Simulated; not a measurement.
## Angle-resolved view of monolayer SrIF

How far below the vacuum do the levels of monolayer SrIF lie, and where along the normal do they sit?

Main program and level: unnamed code; DFT, PBEsol, plane-wave PAW, default files, scalar-relativistic, in the first sound run; inputs show where later runs differ.

### Step 1. Set-up

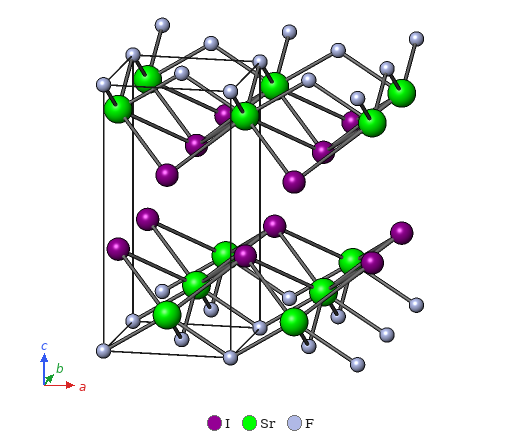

Start, viewed slightly off an axis; iodine purple, strontium green, fluorine light blue. 2×2×1 cells are drawn. Some periodic images of atoms are drawn too.

Coordinates:

```cif
data_structure
_symmetry_space_group_name_H-M 'P4/nmm:1'
_symmetry_Int_Tables_number 129
_cell_length_a 4.2761
_cell_length_b 4.2761
_cell_length_c 8.9788
_cell_angle_alpha 90.000
_cell_angle_beta 90.000
_cell_angle_gamma 90.000
_cell_volume 164.18
loop_
_atom_site_label
_atom_site_type_symbol
_atom_site_symmetry_multiplicity
_atom_site_Wyckoff_symbol
_atom_site_fract_x
_atom_site_fract_y
_atom_site_fract_z
_atom_site_occupancy
I1 I 2 c 0.00000 0.50000 0.32664 1
Sr1 Sr 2 c 0.00000 0.50000 0.85218 1
F1 F 2 a 0.00000 0.00000 0.00000 1
```

### Step 2. The crystal that the slab is cut from

The crystal itself, as given and without relaxation, is the reference for what the surface changes.

Contents of input.yaml:

```yaml
crystal:
  lattice:
    - [4.27610854, 0.0, 0.0]
    - [0.0, 4.27610854, 0.0]
    - [0.0, 0.0, 8.97879985]
  atoms:
    - { symbol: I, position: [0.0, 0.5, 0.32664471] }
    - { symbol: I, position: [0.5, 0.0, 0.67335529] }
    - { symbol: Sr, position: [0.0, 0.5, 0.85217662] }
    - { symbol: Sr, position: [0.5, 0.0, 0.14782338] }
    - { symbol: F, position: [0.0, 0.0, 0.0] }
    - { symbol: F, position: [0.5, 0.5, 0.0] }
kpoints:
  mp_grid: { grid: [6, 6, 4] }
scf:
  occupations: { method: fermi_dirac, width: 0.02 }
  n_extra_bands: 4
hamiltonian:
  xc: pbesol
  pseudopotentials: { kind: paw }
output:
  forces: true
  stress: true
```

On the command line:

```
> dft run input.yaml --threads 2 --pin off --max-ram 6144MiB --backend cpu --events-out ev --progress --plain --runs-dir out
```

Numbers of over 12 decimals in the logs are rounded to 6 here.

What it wrote:

```text
scf.n_extra_bands = 4 over 34 filled bands (N_el = 68.0): the run solves 38 bands
Engine: dft, aarch64-unknown-linux-gnu
Pseudopotentials: kind: paw
Pseudopotential: I, paw, valence charge 17, recommended cutoff 420 eV (normal), I.paw
Pseudopotential: Sr, paw, valence charge 10, recommended cutoff 420 eV (normal), Sr.paw
Pseudopotential: F, paw, valence charge 7, recommended cutoff 420 eV (normal), F.paw
Functional definition: PBEsol
  exchange = pbesol_x
  correlation = pbesol_c
Crystal: 6 atoms, lattice volume = 164.178 Å³
Basis set: ecut = 420 eV, 3183 PW (Γ), exchange–correlation on 60×60×128 points (8 copies of the dense FFT grid, shifted against one another)
Bands: 38, of which v1, the nominal top of the filled ones, is band 34 counted from 1 (33 counted from 0)
Symmetry: 16 space group operations
Space group: P4/nmm (ITA 129), of the structure as read, at distance tolerance 5.5e-5 Å
k-points: 30 of 144
Non-local potential: I, projectors of the file, l = 0: 2, l = 1: 2, l = 2: 2, l = 3: 2
Non-local potential: Sr, projectors of the file, l = 0: 3, l = 1: 2, l = 2: 2
Non-local potential: F, projectors of the file, l = 0: 2, l = 1: 2, l = 2: 1
PAW form: soft (Blöchl's): semilocal exchange-correlation on the pseudo side does not see the compensation charge
PAW frozen core: I, regenerated for the run's functional, and the local potential with it (the file was generated under x = pbe(κ = 0.804, μ = 0.219515), c = pbe(β = 0.066725))
PAW frozen core: Sr, regenerated for the run's functional, and the local potential with it (the file was generated under x = pbe(κ = 0.804, μ = 0.219515), c = pbe(β = 0.066725))
PAW frozen core: F, regenerated for the run's functional, and the local potential with it (the file was generated under x = pbe(κ = 0.804, μ = 0.219515), c = pbe(β = 0.066725))
PAW one-centre angular grid: I, 590 points (default); XC on 64 Gauss nodes
PAW one-centre angular grid: Sr, 110 points (default); XC on 64 Gauss nodes
PAW one-centre angular grid: F, 110 points (default); XC on 64 Gauss nodes
Initial density: superposition of atomic densities (neutral atoms: chi_scale 0, normalization atom), corrected by the library's trained network
Initial wavefunctions: pseudopotential atomic-orbital guess
Functional: x = pbesol(κ = 0.804, μ = 0.123457), c = pbesol(β = 0.046)
SCF iter   1: F=—  HF=-23461.516481 eV  |F-HF|=—  |Δ(HF+E_count)|=         —  Δρ=7.62e-3  dr2=6.42e-2  ethr=1.77e-3  ⟨swp⟩=12.8  Hψ=6447  notcnv=0
preconditioner: auto → Resta (q_TF=auto, 2.356 Å⁻¹)  ε∞=3.1  [insulator: Δε(μ)=4.191 eV  Ē_g=12.663 eV  σ=0.020 eV  W_gap=1.00  n_scr=38 (ndim 8)  ℏωp=18.3 eV  f_vac=0.060  D(μ)=0.00/eV (n_scr^D=0)  ε∞_Penn≈3.1]
SCF iter   2: F=—  HF=-23461.502034 eV  |F-HF|=—  |Δ(HF+E_count)|=   1.44e-2  Δρ=1.95e-3  dr2=4.10e-3  ethr=9.45e-5  ⟨swp⟩=3.4  Hψ=2314  notcnv=0
SCF iter   3: F=—  HF=-23461.501850 eV  |F-HF|=—  |Δ(HF+E_count)|=   1.84e-4  Δρ=7.82e-4  dr2=1.01e-3  ethr=6.03e-6  ⟨swp⟩=2.3  Hψ=1954  notcnv=0
SCF iter   4: F=—  HF=-23461.502154 eV  |F-HF|=—  |Δ(HF+E_count)|=   3.05e-4  Δρ=2.71e-4  dr2=1.34e-4  ethr=1.48e-6  ⟨swp⟩=2.1  Hψ=1516  notcnv=0
SCF iter   5: F=—  HF=-23461.502210 eV  |F-HF|=—  |Δ(HF+E_count)|=   5.61e-5  Δρ=5.26e-5  dr2=4.59e-6  ethr=1.97e-7  ⟨swp⟩=2.0  Hψ=1621  notcnv=0
SCF iter   6: F=—  HF=-23461.502100 eV  |F-HF|=—  |Δ(HF+E_count)|=   1.11e-4  Δρ=1.47e-5  dr2=3.41e-7  ethr=6.75e-9  ⟨swp⟩=2.1  Hψ=1843  notcnv=0
SCF iter   7: F=-23461.502100 eV  HF=-23461.502100 eV  |F-HF|=1.13e-8  |Δ(HF+E_count)|=   3.08e-7  Δρ=4.49e-6  dr2=2.99e-8  ethr=1.47e-10  ⟨swp⟩=5.0  Hψ=5022  notcnv=0
SCF 1 converged in 7 iterations: F = -23461.502100 eV  dr2 = 2.99e-8
  greatest PAW one-centre occupation: 0.999 electrons in one spin orbital (limit 2), on the I atom at site 1 (counted from 0), in its partial waves of l = 2
SCF converged after 7 iterations
Free energy (F): -23461.502100 eV
Harris-Foulkes:  -23461.502100 eV  (|F-HF|=1.13e-8)
Internal energy: -23461.502100 eV  (E = F + TS)
E sigma→0 (E₀):  -23461.502100 eV
Fermi energy:    7.496480 eV
--- Per-component energies (eV) ---
  E_band       = -1004.232879
  E_kinetic    = 1280.856079
  E_local      = -6724.692784  (includes V_loc(G=0)·N_el)
  E_nonlocal   = 377.416131
  E_hartree    = 2948.852630
  E_xc         = -756.146957
  E_vxc        = -784.361722  (∫ρ·V_xc dr)
  E_paw        = -15150.563267  (= ΣΔE_a)
  E_vpaw       = -1051.169213  (= ΣTr[D̂ρ^β])
  E_aug_tail   = 0.004110  (compensation charges beyond the density's cutoff)
  E_ewald      = -5438.405906
  E_core_change = 1.177864  (= ΣΔE_core)
  E_smearing   = -0.000000  (= −TS)
  E_closure    = 0.000000  (closes the sum)
  Σ components = -23461.502100   (vs F -23461.502100, Δ=0.00e0)
--- Forces (eV/Å), atoms counted from 1 ---
  atom   1  I      0.00000000     0.00000000    -0.05777342
  atom   2  I      0.00000000     0.00000000     0.05777342
  atom   3  Sr     0.00000000     0.00000000     0.10287281
  atom   4  Sr     0.00000000     0.00000000    -0.10287281
  atom   5  F      0.00000000     0.00000000     0.00000000
  atom   6  F      0.00000000     0.00000000     0.00000000
  max |Σ_I F_I| component: 1.39e-17 eV/Å
--- Stress (GPa, compression-positive) ---
       -1.658784       0.000000       0.000000
        0.000000      -1.658784       0.000000
        0.000000       0.000000      -0.922443
  P = ⅓ Tr σ = -1.4133 GPa (-14.133 kbar)
```

Wall time 5.5 s (2 threads of Arm Neoverse V1, shared host); peak memory 0.48 GiB; 11 s of CPU time.

This step gave:

```yaml
free_energy: -23461.5021 eV
fermi_energy: 7.496 eV
gap_by_band_count: 4.201 eV
symmetry_operations: 16
pressure: -1.413 GPa
```

Forces of up to 0.10 eV/Å remain, so this geometry is not at rest at this level.

### Step 3. Relaxing the atoms

System of this step: SrIF. The cell holds 6 atoms: 2 I, 2 Sr and 2 F. Its edges and angles: a = 4.276 Å, b = 4.276 Å, c = 20.866 Å, α = 90.0°, β = 90.0°, γ = 90.0°. It derives from SrIF. How the cell was made: sheets cut from a layered crystal; 1 sheet. Regions: L1, 1 atom (1 I); L2, 1 atom (1 Sr); L3, 2 atoms (2 F); in, 1 atom (1 Sr); rest, 1 atom (1 I). Vacuum lies along c.

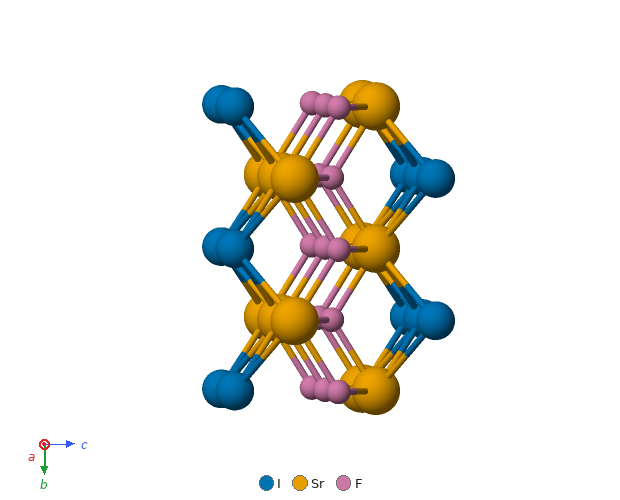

The cell of this step (iodine blue, strontium orange, fluorine pink). 2×2×1 cells are drawn. Some periodic images of atoms are drawn too.

Levels and vacuum steps follow bond lengths, so the atoms are relaxed first. A dispersion term is on.

Contents of input.yaml:

```yaml
crystal:
  lattice:
    - [4.27610854, 0.0, 0.0]
    - [0.0, 4.27610854, 0.0]
    - [0.0, 0.0, 20.8657549463]
  atoms:
    - { symbol: I, position: [0.0, 0.5, 0.640559375] }
    - { symbol: Sr, position: [0.5, 0.0, 0.563610281] }
    - { symbol: F, position: [0.0, 0.0, 0.5] }
    - { symbol: F, position: [0.5, 0.5, 0.5] }
    - { symbol: Sr, position: [0.0, 0.5, 0.436389719] }
    - { symbol: I, position: [0.5, 0.0, 0.359440625] }
kpoints:
  mp_grid: { grid: [6, 6, 1] }
scf:
  occupations: { method: fermi_dirac, width: 0.02 }
  n_extra_bands: 8
hamiltonian:
  xc: pbesol
  pseudopotentials: { kind: paw }
  dispersion: d3bj
output:
  forces: true
  write_potential: true
  volumetric_format: []
relax:
  f_tol: 0.03
  max_steps: 45
  cell: { fix: [c, alpha, beta] }
```

What it wrote:

```text
[...]
Crystal: 6 atoms, lattice volume = 381.533 Å³
Basis set: ecut = 420 eV, 7469 PW (Γ), exchange–correlation on 60×60×288 points (8 copies of the dense FFT grid, shifted against one another)
Bands: 42, of which v1, the nominal top of the filled ones, is band 34 counted from 1 (33 counted from 0)
Symmetry: 16 space group operations
[...]
k-points: 10 of 36
[...]
SCF iter   1: F=—  HF=-23462.435785 eV  |F-HF|=—  |Δ(HF+E_count)|=         —  Δρ=4.80e-3  dr2=6.26e-2  ethr=1.77e-3  ⟨swp⟩=18.6  Hψ=3117  notcnv=0  defer=1
[...]
SCF iter   7: F=-23462.423927 eV  HF=-23462.423927 eV  |F-HF|=1.56e-7  |Δ(HF+E_count)|=   6.35e-7  Δρ=2.55e-6  dr2=1.81e-8  ethr=1.47e-10  ⟨swp⟩=11.7  Hψ=3329  notcnv=0
SCF 1 converged in 7 iterations: F = -23462.423927 eV  dr2 = 1.81e-8
[...]
relax step   1: F+E_penalty+E_count = -23462.42392668 eV  Δ(F+E_penalty+E_count) = +0.000e0 eV  max|allowed force component| = 1.955e-1 eV/Å  Δτ_max = 0.0000 Å  P = -1.007 GPa  Ω = 381.533 Å³  fix = [c, alpha, beta]  reactions: c -0.509 GPa  (7 SCF iters, dr2 threshold 1.00e-7 eV, accepted)
Crystal: 6 atoms, lattice volume = 362.840 Å³
Basis set: ecut = 420 eV, 7053 PW (Γ), exchange–correlation on 60×60×288 points (8 copies of the dense FFT grid, shifted against one another)
[...]
iter 1 solved again at ethr=2.90e-5 eV; its pass at ethr=3.10e-3 eV (dr2=1.97e-2 eV) is discarded
[...]
SCF iter   6: F=-23462.512277 eV  HF=-23462.512276 eV  |F-HF|=1.55e-7  |Δ(HF+E_count)|=   2.42e-6  Δρ=8.36e-6  dr2=2.02e-7  ethr=8.82e-10  ⟨swp⟩=12.1  Hψ=3640  notcnv=0
SCF 2 converged in 6 iterations: F = -23462.512277 eV  dr2 = 2.02e-7
relax step   2: F+E_penalty+E_count = -23462.51227653 eV  Δ(F+E_penalty+E_count) = -8.835e-2 eV  max|allowed force component| = 2.256e-1 eV/Å  Δτ_max = 0.0337 Å  P = +0.070 GPa  Ω = 362.840 Å³  energy of the carried Pulay correction = +8.870e-3 eV  fix = [c, alpha, beta]  reactions: c +0.269 GPa  (6 SCF iters, dr2 threshold 6.00e-7 eV, accepted)
Crystal: 6 atoms, lattice volume = 357.683 Å³
Basis set: ecut = 420 eV, 6957 PW (Γ), exchange–correlation on 60×60×288 points (8 copies of the dense FFT grid, shifted against one another)
[...]
SCF iter   6: F=-23462.524398 eV  HF=-23462.524398 eV  |F-HF|=1.44e-7  |Δ(HF+E_count)|=   6.36e-7  Δρ=6.04e-6  dr2=1.17e-7  ethr=8.82e-10  ⟨swp⟩=12.0  Hψ=3470  notcnv=0
SCF 3 converged in 6 iterations: F = -23462.524398 eV  dr2 = 1.17e-7
relax step   3: F+E_penalty+E_count = -23462.52439830 eV  Δ(F+E_penalty+E_count) = -1.212e-2 eV  max|allowed force component| = 9.831e-2 eV/Å  Δτ_max = 0.0537 Å  P = +0.066 GPa  Ω = 357.683 Å³  energy of the carried Pulay correction = +1.140e-2 eV  fix = [c, alpha, beta]  reactions: c +0.120 GPa  (6 SCF iters, dr2 threshold 6.00e-7 eV, accepted)
[...]
relax step   4: F+E_penalty+E_count = -23462.52740622 eV  Δ(F+E_penalty+E_count) = -3.008e-3 eV  max|allowed force component| = 1.632e-2 eV/Å  Δτ_max = 0.0384 Å  P = -0.017 GPa  Ω = 356.777 Å³  energy of the carried Pulay correction = +1.184e-2 eV  fix = [c, alpha, beta]  reactions: c -0.016 GPa  (6 SCF iters, dr2 threshold 6.00e-7 eV, accepted)
[...]
relax step   5: F+E_penalty+E_count = -23462.51998443 eV  Δ(F+E_penalty+E_count) = +7.422e-3 eV  max|allowed force component| = 1.618e-2 eV/Å  Δτ_max = 0.0000 Å  P = -0.062 GPa  Ω = 356.777 Å³  fix = [c, alpha, beta]  reactions: c -0.046 GPa  stress off target by 6.95e-2 GPa on what of the cell is left free  SCF on the basis re-selected at this cell (its energy is not comparable with the rows above)  (7 SCF iters)
[...]
relax step   6: F+E_penalty+E_count = -23462.52077313 eV  Δ(F+E_penalty+E_count) = -7.887e-4 eV  max|allowed force component| = 9.221e-4 eV/Å  Δτ_max = 0.0016 Å  P = +0.003 GPa  Ω = 355.637 Å³  energy of the carried Pulay correction = +5.466e-4 eV  fix = [c, alpha, beta]  reactions: c -0.006 GPa  (6 SCF iters, dr2 threshold 1.21e-8 eV, accepted)
[...]
SCF iter   5: F=-23462.520187 eV  HF=-23462.520187 eV  |F-HF|=4.00e-11  |Δ(HF+E_count)|=  5.46e-11  Δρ=1.36e-7  dr2=4.84e-11  ethr=1.00e-12  ⟨swp⟩=9.8  Hψ=2968  notcnv=0
SCF 7 converged in 5 iterations: F = -23462.520187 eV  dr2 = 4.84e-11
relax step   7: F+E_penalty+E_count = -23462.52018686 eV  Δ(F+E_penalty+E_count) = +5.863e-4 eV  max|allowed force component| = 8.823e-4 eV/Å  Δτ_max = 0.0000 Å  P = +0.001 GPa  Ω = 355.637 Å³  fix = [c, alpha, beta]  reactions: c -0.006 GPa  stress off target by 4.46e-3 GPa on what of the cell is left free  SCF on the basis re-selected at this cell (its energy is not comparable with the rows above)  (5 SCF iters)
[...]
WARN: The output density's exchange-correlation potential varies sharply where the density is thin. Do not read a vacuum level from v_tot or v_xc, or from such a field of the output density. On a cell that repeats whose density bears no net charge and no dipole along the vacuum's axis use v_es (v_loc + v_h of the components); under efield.dipole_correction with no amplitude use v_es + v_field, which holds any externa [...]
SCF converged after 5 iterations
Free energy (F): -23462.520187 eV
[...]
Internal energy: -23462.520187 eV  (E = F + TS)
E sigma→0 (E₀):  -23462.520187 eV
Fermi energy:    1.096661 eV
[...]
--- Forces (eV/Å), atoms counted from 1 ---
  atom   1  I      0.00000000     0.00000000     0.00023539
  atom   2  Sr     0.00000000     0.00000000     0.00088229
  atom   3  F     -0.00000000     0.00000000    -0.00000000
  atom   4  F      0.00000000    -0.00000000     0.00000000
  atom   5  Sr    -0.00000000    -0.00000000    -0.00088229
  atom   6  I     -0.00000000    -0.00000000    -0.00023539
  max |Σ_I F_I| component: 2.71e-20 eV/Å
--- Stress (GPa, compression-positive) ---
        0.004460      -0.000000       0.000000
       -0.000000       0.004460      -0.000000
        0.000000      -0.000000      -0.006460
  P = ⅓ Tr σ = 0.0008 GPa (0.008 kbar)
--- Band table (eV; the first three rows and the last of 10) ---
  k-point 0: bands = [... 30 lower, -1.2449, -1.2449, -1.2155, -1.2155, 3.3144, 3.5397, 3.8503, 4.1548, ... 4 higher]
  k-point 1: bands = [... 30 lower, -1.8443, -1.7903, -1.2308, -1.1984, 3.6862, 4.0264, 4.3576, 4.6033, ... 4 higher]
  k-point 2: bands = [... 30 lower, -1.9312, -1.8360, -1.1963, -1.1688, 4.0421, 4.1927, 4.8295, 4.9751, ... 4 higher]
  k-point 9: bands = [... 30 lower, -2.8620, -2.8620, -1.7392, -1.7392, 3.9337, 3.9337, 5.4428, 5.4428, ... 4 higher]
--- Relaxed structure (5 steps of the walk, 5 accepted, 2 SCFs on fresh bases) ---
  F+E_penalty+E_count = -23462.52018686 eV   max|allowed force component| = 8.823e-4 eV/Å   (the final SCF, on the basis selected at the relaxed cell)
  cell:  # Å, volume = 355.6373 Å³
    - [4.128446, 0, 0]
    - [0, 4.128446, 0]
    - [0, 0, 20.8657549463]
  atoms:
    - { symbol: I, position: [0, 0.500000, 0.643406] }
    - { symbol: Sr, position: [0.500000, 0, 0.564601] }
    - { symbol: F, position: [0, 0, 0.5] }
    - { symbol: F, position: [0.500000, 0.500000, 0.5] }
    - { symbol: Sr, position: [0, 0.500000, 0.435399] }
    - { symbol: I, position: [0.500000, 0, 0.356594] }
```

It took 36 s on 2 threads; peak memory 0.64 GiB; 70 s of CPU time.

The steps of the relaxation:

```csv
step,energy less that of the first step (eV),largest force component (eV/Å),pressure (GPa),volume (Å³)
1,0.0000,0.1955,-1.01,381.53
2,-0.0884,0.2256,0.07,362.84
3,-0.1005,0.0983,0.07,357.68
4,-0.1035,0.0163,-0.02,356.78
5*,-0.0961,0.0162,-0.06,356.78
6,-0.0968,0.0009,0.00,355.64
7*,-0.0963,0.0009,0.00,355.64
```

Relaxation steps marked * repeat the geometry before them on a plane-wave basis chosen anew for their cell, so energy and pressure can jump there.

Forces are held to the 16 operations that the run works with; a distortion that breaks them can't arise in this run.

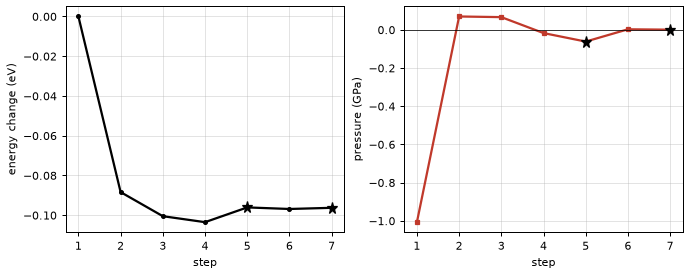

Energy and pressure along the relaxation. Stars mark steps on a basis chosen anew.

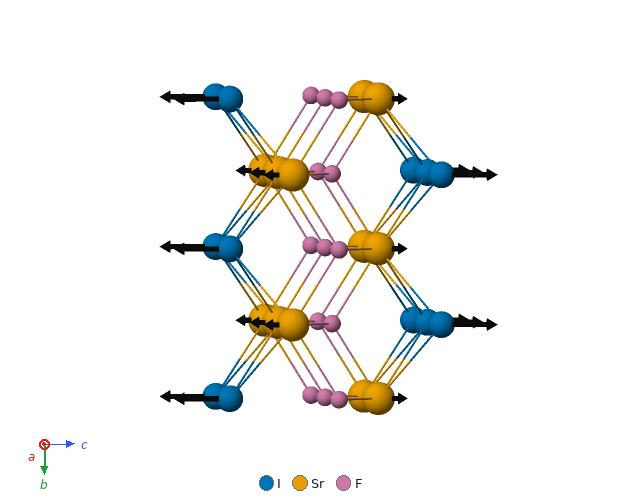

Displacements in the relaxation, exaggerated, measured against the changing cell; the longest in the cell stands for 0.06 Å. 2×2×1 cells are drawn. Some periodic images of atoms are drawn too.

```csv
cell as run,before,after,change
a (Å),4.276,4.128,-3.5 %
b (Å),4.276,4.128,-3.5 %
```

The atoms that moved most (Å, along periodic axes as changes of fractional coordinates times the final cell, across vacuum about the mean position):

```csv
atom,dx,dy,dz,length
I1,0.000,0.000,0.059,0.059
I6,0.000,0.000,-0.059,0.059
Sr2,0.000,0.000,0.021,0.021
Sr5,0.000,0.000,-0.021,0.021
```

Final coordinates:

```xyz
6
Lattice="4.1284 0.0000 0.0000 0.0000 4.1284 0.0000 0.0000 0.0000 20.8658" Properties=species:S:1:pos:R:3
I     0.0000    2.0642   13.4251
Sr    2.0642    0.0000   11.7808
F     0.0000    0.0000   10.4329
F     2.0642    2.0642   10.4329
Sr    0.0000    2.0642    9.0849
I     2.0642    0.0000    7.4406
```

Numbers from this step:

| Property | Result |
| --- | --- |
| free energy | -23462.5202 eV |
| Fermi energy | 1.097 eV |
| pressure | 8.20e-4 GPa |
| gap on the k-mesh | 4.481 eV |
| ionisation potential, upper face | 6.710 eV |
| upper vacuum level less the lowest empty level (Kohn–Sham affinity) | 2.229 eV |
| ionisation potential, lower face | 6.710 eV |

The relaxation ends with a largest force component of 8.8e-4 eV/Å.

(Continued in part 2 of 4.)

[Logs are printed without paths, hosts, clocks, repeated set-up lines and the standing remarks that a program may print on its own settings, such as how far it seeks lower states.]

[Hosts, paths, dates, database ids (printed as entryN), source tags and the programs' standing remarks are cut or masked in the printed files.]

[Maps of the electrostatic potential energy from the program leave out the sawtooth potential of an applied field or a dipole correction, so their vacuum need not be flat; work functions include it.]
